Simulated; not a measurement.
**Single-point calculation, with input and output: CH9NSi2**

The run: single-point calculation of CH9NSi2. Method and program: RKS PBE0-D4/def2-TZVPP.

The geometry is a transition state. The geometry comes from this level: PBE0-D4/def2-TZVP.

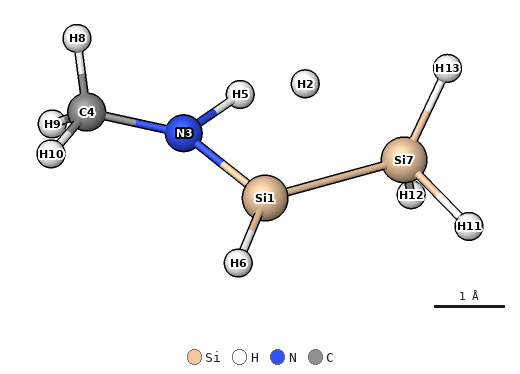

**Figure 1.** The structure (ball-and-stick view, seen at a tilt; atoms are numbered from 1 in the order of the input). Bond lengths as drawn: C–H 1.09 to 1.10 Å, C–N 1.43 Å, H–N 1.29 Å, H–Si 1.49 to 1.52 Å, N–Si 1.62 Å and Si–Si 2.38 Å.

Input file
```yaml
crystal:
  periodic: [false, false, false]
  atoms:
    - {symbol: Si, position_ang: [-0.289623, -0.995263, 0.457966]}
    - {symbol: H, position_ang: [0.401155, 0.554487, -1.472896]}
    - {symbol: N, position_ang: [-0.033764, 0.574369, 0.755941]}
    - {symbol: C, position_ang: [-0.042655, 1.554515, 1.794268]}
    - {symbol: H, position_ang: [0.257007, 0.815629, -0.472741]}
    - {symbol: H, position_ang: [-0.688996, -1.848887, 1.611242]}
    - {symbol: Si, position_ang: [0.105588, -1.311438, -1.865544]}
    - {symbol: H, position_ang: [0.950409, 2.004299, 1.899636]}
    - {symbol: H, position_ang: [-0.735747, 2.364745, 1.544316]}
    - {symbol: H, position_ang: [-0.334865, 1.142830, 2.764871]}
    - {symbol: H, position_ang: [-0.180857, -2.800510, -1.918569]}
    - {symbol: H, position_ang: [-0.933489, -0.782102, -2.790335]}
    - {symbol: H, position_ang: [1.526138, -1.272574, -2.308055]}
basis:
  gaussian: {orbitals: def2-TZVPP}
hamiltonian: {xc: pbe0, dispersion: d4}
output: {orbitals: {seedname: orbitals}}
```

Machine: 4 threads of Intel Xeon @ 2.50GHz, 180 GiB of memory available, shared host.

Command:
```bash
dft run in.yaml --threads 4 --pin off --events-out ev --progress --plain --max-ram 9574MiB
```

Log
```
Functional definition: PBE0
  name "PBE0"
  cite "Adamo & Barone, J. Chem. Phys. 110, 6158 (1999) doi:10.1063/1.478522"
  cite "Perdew, Burke & Ernzerhof, Phys. Rev. Lett. 77, 3865 (1996) doi:10.1103/PhysRevLett.77.3865"
  parent pbe
  parameter a = 0.25
  parameter kappa = 0.804
  parameter beta = 0.06672455060314922
  exchange = (1 - a)*pbe_x(kappa = kappa, mu = beta*pi^2/3) + a*exact_x
  correlation = pbe_c(beta = beta)
1448 factors; their error is unknown
mean field evaluation 1: about -18408.2930 eV, gradient 6.4e1 eV
mean field evaluation 2: about -18367.1411 eV, gradient 1.3e2 eV
mean field evaluation 4: about -18417.2668 eV, gradient 8.7e0 eV
mean field evaluation 8: about -18417.4238 eV, gradient 2.1e-1 eV
mean field evaluation 16: about -18417.4534 eV, gradient 1.2e-4 eV
mean field -18417.45337740 eV, -676.8289278212 hartree, gradient 2.6e-5 eV, S^2 0.000000; 0 other end points of the search recorded, 0 dependent functions left out
reference -18417.45341458 eV, -676.8289291875 hartree; 25, 25 occupied and 247, 247 virtual orbitals, 1448 factors
Total energy: -18417.71375824 eV, -676.8384966405 hartree
```

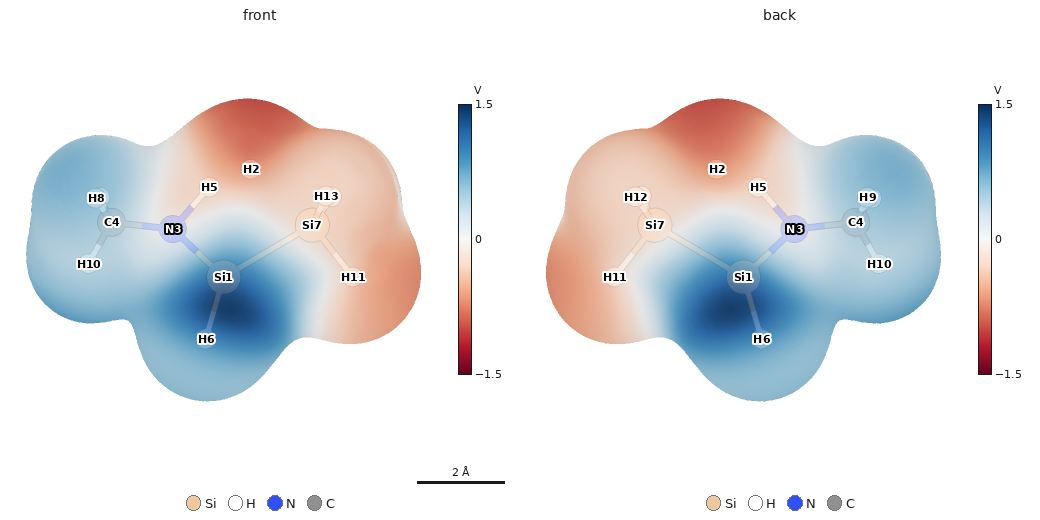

**Figure 2.** The electrostatic potential painted on the density surface at 0.001 e/bohr³, seen face on and from behind; the colour scale runs from red (negative) to blue (positive).

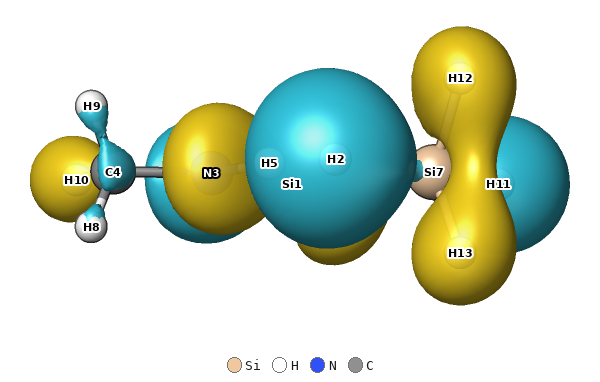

**Figure 3.** One frontier orbital at ±0.08 Å⁻³ᐟ² (yellow and cyan are the two phases), seen from the side. The HOMO, at −5.98 eV. Its weight (Hirshfeld) is mainly on H2 (25 %), N3 (15 %), Si7 (15 %), Si1 (10 %) and H11 (10 %).

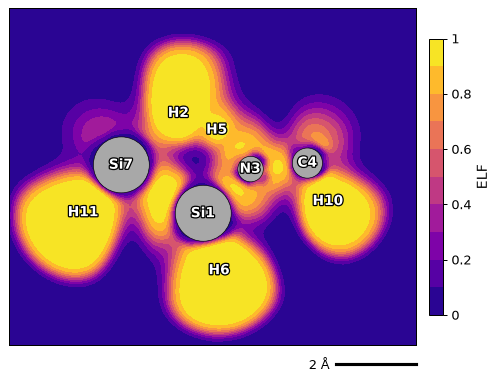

**Figure 4.** ELF on the plane of atoms Si1, N3 and C4. Grey discs, where drawn, cover atomic cores. C–N (1.43 Å): the ELF peaks at about 0.95 between the atoms, which marks a covalent bond. Si–Si (2.38 Å): the ELF peaks at about 1 between the atoms (a covalent bond).

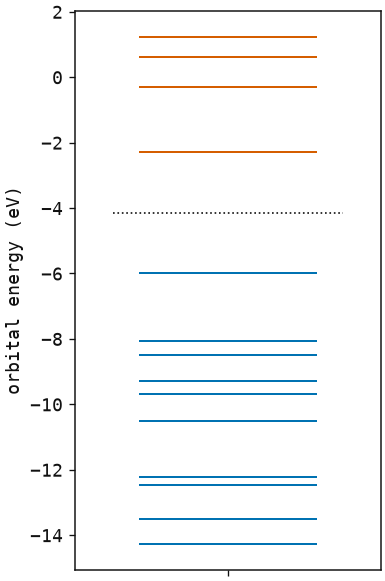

**Figure 5.** Orbital energies near the frontier; the dotted line parts filled from empty levels, and levels within 0.02 eV of each other stand side by side. Highest filled −5.98 eV, lowest empty −2.29 eV, 3.69 eV apart.

Summary

- outcome: converged
- total energy: −18417.7138 eV
- mean-field energy: −18417.4534 eV
- dispersion energy: −0.2603 eV
- SCF solution under orbital rotations: stable
- HOMO: −5.98 eV
- LUMO: −2.29 eV
- wall time: 8 s (CPU time 24 s)
- peak memory: 0.68 GiB
